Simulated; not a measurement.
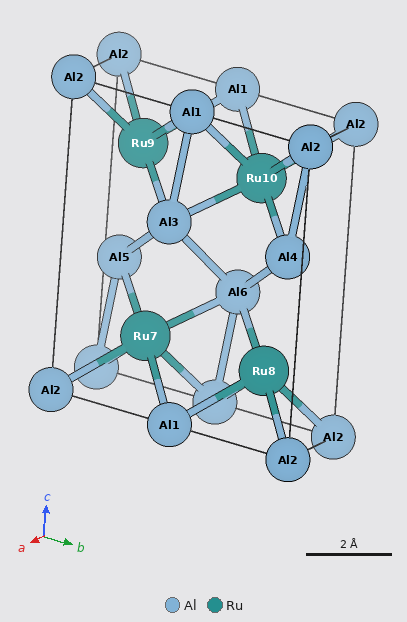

Fig. 1: The structure (ball-and-stick view of the cell of the calculation, seen slightly off an axis; atoms are numbered from 1 in the order of the input).

**Run report: Al3Ru2, single-point calculation**

System: Al3Ru2 (I4/mmm, 10 atoms in the cell).
Method: DFT, PBE, plane waves, PAW, no spin polarisation.

The structure derives from a Materials Project entry. Figures and captions count atoms from 1; the log counts them from 0 in places.

Input file:
```yaml
crystal:
  lattice:
    - [0.0, -3.0733628008, 0.0]
    - [6.1467256015, 0.0, 0.0]
    - [-1.5366814004, 1.5366814004, 7.1258323271]
  atoms:
    - { symbol: Al, position: [0.0, 0.5, 0.0] }
    - { symbol: Al, position: [0.0, 0.0, 0.0] }
    - { symbol: Al, position: [0.806256781, 0.4031283905, 0.612513562] }
    - { symbol: Al, position: [0.806256781, 0.9031283905, 0.612513562] }
    - { symbol: Al, position: [0.193743219, 0.0968716095, 0.387486438] }
    - { symbol: Al, position: [0.193743219, 0.5968716095, 0.387486438] }
    - { symbol: Ru, position: [0.6056584134, 0.3028292067, 0.2113168267] }
    - { symbol: Ru, position: [0.6056584134, 0.8028292067, 0.2113168267] }
    - { symbol: Ru, position: [0.3943415866, 0.1971707933, 0.7886831733] }
    - { symbol: Ru, position: [0.3943415866, 0.6971707933, 0.7886831733] }
kpoints:
  mp_grid: { grid: [16, 8, 16] }
hamiltonian:
  xc: pbe
scf:
  occupations: { method: gaussian, width: 0.15 }
output:
  forces: true
  eigenvalues: true
  stress: true
```

Run as:
```bash
dft run input.yaml --threads 2 --pin off --max-ram 5120MiB --backend cpu --events-out ev --progress --plain --runs-dir out
```

What the program printed:
```
Engine: dft, aarch64-unknown-linux-gnu
Pseudopotentials: kind: paw
Pseudopotential: Al, paw, valence charge 3, recommended cutoff 420 eV (normal), Al.paw
Pseudopotential: Ru, paw, valence charge 16, recommended cutoff 420 eV (normal), Ru.paw
Functional definition: PBE
  parameter kappa = 0.804
  parameter beta = 0.06672455060314922
  exchange = pbe_x(kappa = kappa, mu = beta*pi^2/3)
  correlation = pbe_c(beta = beta)
Crystal: 10 atoms, lattice volume = 134.615 Å³
Basis set: ecut = 420 eV, 2627 PW (Γ), exchange–correlation on 48×90×100 points (8 copies of the dense FFT grid, shifted against one another)
Bands: 51, of which v1, the nominal top of the filled ones, is band 41 counted from 1 (40 counted from 0)
Symmetry: 8 space group operations
Space group: I4/mmm (ITA 139), of the structure as read, at distance tolerance 5.1e-5 Å
k-points: 554 of 2048
Non-local potential: Al, projectors of the file, l = 0: 2, l = 1: 2, l = 2: 1
Non-local potential: Ru, projectors of the file, l = 0: 3, l = 1: 2, l = 2: 2, l = 3: 1
PAW form: soft (Blöchl's): semilocal exchange-correlation on the pseudo side does not see the compensation charge
PAW one-centre angular grid: Al, 110 points (default); XC on 64 Gauss nodes
PAW one-centre angular grid: Ru, 590 points (default); XC on 64 Gauss nodes
Initial density: superposition of atomic densities (neutral atoms: chi_scale 0, normalization atom), corrected by the library's trained network
Initial wavefunctions: pseudopotential atomic-orbital guess
Functional: x = pbe(κ = 0.804, μ = 0.2195149727645171), c = pbe(β = 0.06672455060314922)
SCF iter   1: F=—  HF=-26746.535299 eV  |F-HF|=—  |Δ(HF+E_count)|=         —  Δρ=4.08e-3  dr2=5.52e-2  ethr=1.77e-3  ⟨swp⟩=7.2  Hψ=110181  notcnv=0  defer=60
preconditioner: auto → Kerker (q_TF=auto, 2.512 Å⁻¹)  [metal: Δε(μ)=0.007 eV  Ē_g=6.376 eV  σ=0.150 eV  W_gap=0.03  n_scr=38 (ndim 8)  ℏωp=22.6 eV  f_vac=0.000  D(μ)=2.32/eV (n_scr^D=10)]
SCF iter   2: F=—  HF=-26746.529182 eV  |F-HF|=—  |Δ(HF+E_count)|=   6.12e-3  Δρ=2.21e-3  dr2=2.11e-2  ethr=6.73e-5  ⟨swp⟩=1.0  Hψ=32699  notcnv=0  defer=64
SCF iter   3: F=—  HF=-26746.525566 eV  |F-HF|=—  |Δ(HF+E_count)|=   3.62e-3  Δρ=4.09e-4  dr2=5.50e-4  ethr=2.57e-5  ⟨swp⟩=2.1  Hψ=37761  notcnv=0  defer=64
SCF iter   4: F=—  HF=-26746.525442 eV  |F-HF|=—  |Δ(HF+E_count)|=   1.24e-4  Δρ=1.33e-4  dr2=4.30e-5  ethr=6.70e-7  ⟨swp⟩=2.0  Hψ=42583  notcnv=0  defer=64
SCF iter   5: F=—  HF=-26746.525356 eV  |F-HF|=—  |Δ(HF+E_count)|=   8.66e-5  Δρ=3.56e-5  dr2=2.54e-6  ethr=5.25e-8  ⟨swp⟩=2.0  Hψ=46032  notcnv=0  defer=64
SCF iter   6: F=-26746.525355 eV  HF=-26746.525355 eV  |F-HF|=1.51e-8  |Δ(HF+E_count)|=   6.53e-7  Δρ=8.39e-6  dr2=4.54e-8  ethr=1.22e-10  ⟨swp⟩=8.8  Hψ=140574  notcnv=0
SCF 1 converged in 6 iterations: F = -26746.525355 eV  dr2 = 4.54e-8
  greatest PAW one-centre occupation: 0.998 electrons in one spin orbital (limit 2), on the Ru atom at site 9 (counted from 0), in its partial waves of l = 0
```

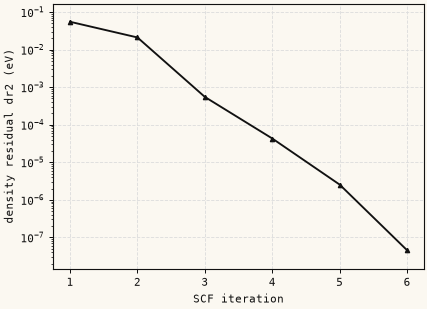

Fig. 2: Convergence of the self-consistent field: density residual dr2 against the SCF iteration. The residual falls at every step.

```
SCF converged after 6 iterations
Free energy (F): -26746.525355 eV
Harris-Foulkes:  -26746.525355 eV  (|F-HF|=1.51e-8)
Internal energy: -26746.498713 eV  (E = F + TS)
E sigma→0 (E₀):  -26746.512034 eV
Entropy (-TS):   -0.026642 eV (-2.664 meV/atom)
Fermi energy:    14.851616 eV
--- Per-component energies (eV) ---
  E_band       = -523.349944
  E_kinetic    = 2225.910757
  E_local      = -8158.476636  (includes V_loc(G=0)·N_el)
  E_nonlocal   = 1438.309864
  E_hartree    = 3015.853229
  E_xc         = -1012.066831
  E_vxc        = -1145.709744  (∫ρ·V_xc dr)
  E_paw        = -16652.020623  (= ΣΔE_a)
  E_vpaw       = -915.090036  (= ΣTr[D̂ρ^β])
  E_aug_tail   = -0.000702  (compensation charges beyond the density's cutoff)
  E_ewald      = -7604.007771
  E_smearing   = -0.026642  (= −TS)
  E_closure    = 0.000000  (closes the sum)
  Σ components = -26746.525355   (vs F -26746.525355, Δ=0.00e0)
--- Forces (eV/Å), atoms counted from 1 ---
  atom   1  Al     0.00000000     0.00000000     0.00000000
  atom   2  Al     0.00000000    -0.00000000     0.00000000
  atom   3  Al     0.00000011     0.00000000    -0.11532110
  atom   4  Al     0.00000011     0.00000000    -0.11532110
  atom   5  Al    -0.00000011    -0.00000000     0.11532110
  atom   6  Al    -0.00000011    -0.00000000     0.11532110
  atom   7  Ru    -0.00000001     0.00000000     0.00221392
  atom   8  Ru    -0.00000001     0.00000000     0.00221392
  atom   9  Ru     0.00000001    -0.00000000    -0.00221392
  atom  10  Ru     0.00000001    -0.00000000    -0.00221392
  max |Σ_I F_I| component: 1.30e-17 eV/Å
--- Stress (GPa, compression-positive) ---
        5.129131      -0.000000       0.000000
       -0.000000       5.129129      -0.000000
       -0.000000      -0.000000       4.890512
  P = ⅓ Tr σ = 5.0496 GPa (50.496 kbar)
--- Band table (eV; the first three rows and the last of 554) ---
  k-point 0: bands = ["-57.0234", "-57.0163", "-57.0124", "-57.0056", "-27.1877", "-27.1761", "-27.0931", "-27.0739", "-27.0283", "-27.0283", "-27.0201", "-27.0201", "-27.0146", "-27.0063", "-26.9956", "-26.9813", "4.4911", "7.4383", "7.6650", "8.2261", "8.4139", "8.9148", "10.0102", "10.9968", "11.1404", "11.3877", "11.6570", "12.2213", "12.7226", "12.8063", "12.8965", "13.1154", "13.1964", "13.3631", "13.4599", "13.4599", "13.7467", "13.9893", "13.9893", "14.4850", "14.6096", "14.7496", "16.1708", "16.4794", "18.2707", "18.9477", "19.5107", "19.8478", "20.2906", "20.2906", "20.8613"]
  k-point 1: bands = ["-57.0234", "-57.0163", "-57.0124", "-57.0056", "-27.1878", "-27.1761", "-27.0931", "-27.0739", "-27.0283", "-27.0283", "-27.0201", "-27.0201", "-27.0146", "-27.0063", "-26.9957", "-26.9813", "4.5024", "7.2249", "7.8857", "8.2245", "8.4161", "8.9148", "10.0080", "10.9990", "11.1329", "11.3828", "11.6626", "12.2206", "12.7101", "12.8305", "12.8964", "13.1156", "13.1835", "13.3481", "13.4472", "13.4472", "13.7465", "14.0064", "14.0064", "14.4851", "14.6101", "14.7491", "16.1729", "16.4789", "18.1770", "18.9614", "19.6441", "19.8229", "20.1772", "20.1772", "20.9867"]
  k-point 2: bands = ["-57.0234", "-57.0163", "-57.0124", "-57.0056", "-27.1878", "-27.1761", "-27.0929", "-27.0739", "-27.0283", "-27.0283", "-27.0201", "-27.0201", "-27.0146", "-27.0063", "-26.9959", "-26.9813", "4.5359", "6.9393", "8.1927", "8.2208", "8.4214", "8.9147", "10.0026", "11.0041", "11.1105", "11.3698", "11.6776", "12.2189", "12.6915", "12.8826", "12.8962", "13.1160", "13.1470", "13.3045", "13.4145", "13.4145", "13.7462", "14.0516", "14.0516", "14.4852", "14.6117", "14.7474", "16.1782", "16.4776", "17.9764", "18.9974", "19.7607", "19.9620", "19.9673", "19.9673", "20.9238"]
  k-point 553: bands = ["-57.0071", "-57.0071", "-57.0002", "-57.0002", "-27.1780", "-27.1780", "-27.1671", "-27.1671", "-27.0919", "-27.0919", "-27.0825", "-27.0825", "-27.0659", "-27.0659", "-26.9742", "-26.9742", "8.7364", "8.7364", "8.9741", "8.9741", "9.2902", "9.2902", "10.5759", "10.5759", "10.9111", "10.9111", "11.4116", "11.4116", "12.2965", "12.2965", "12.6682", "12.6682", "13.0169", "13.0169", "13.5426", "13.5426", "13.7965", "13.7965", "14.8418", "14.8418", "15.4648", "15.4648", "16.3783", "16.3783", "16.4971", "16.4971", "18.9951", "18.9951", "19.1862", "19.1862", "19.3641"]
```

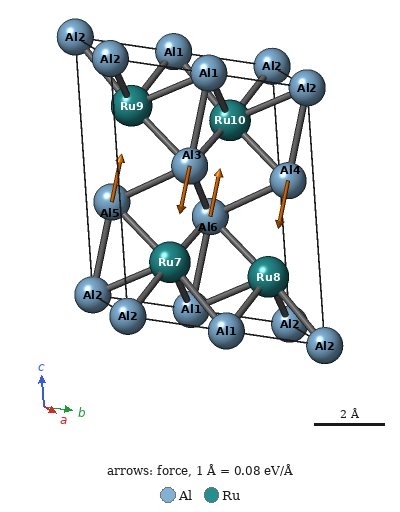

Fig. 3: Forces on the atoms as orange arrows (ball-and-stick view of the cell of the calculation, seen slightly off an axis; atoms are numbered from 1 in the order of the input); the smallest are left out. The largest act on Al3, Al4, Al5, Al6 (0.12 eV/Å). The geometry is not a stationary point of this energy.

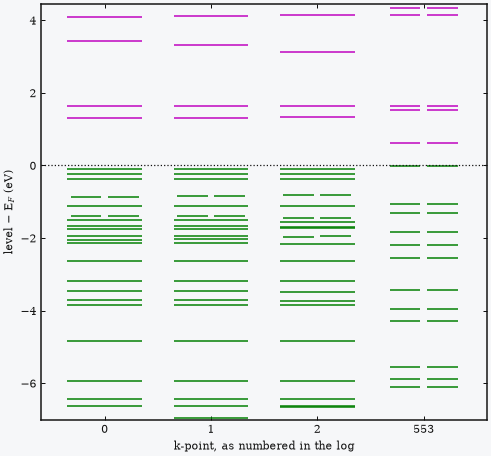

Fig. 4: Kohn–Sham levels near the Fermi level (dotted) at the few k-points that the log prints; levels within 0.02 eV of each other stand side by side. The system is metallic on the full mesh.

Results in brief:

```csv
quantity,value
outcome,converged
space group (tolerance 0.01 Å),I4/mmm (139)
electrons treated,82
free energy,−26746.5254 eV
Fermi energy,14.852 eV
gap on the k-point mesh,none (metallic)
pressure,5.05 GPa
largest force (length of the vector),0.115 eV/Å
hardware,"2 threads of Arm Neoverse V2, 24 GiB of memory available, shared host"
wall time,1.8 min (CPU time 3.6 min)
peak memory,2.2 GiB
```

Remarks:

Settings chosen away from the usual ones: hamiltonian.xc set to pbe (from pbesol); basis.ecutwfc removed. The cell is under a pressure of 5.0 GPa at this level, so it is not at its equilibrium volume.
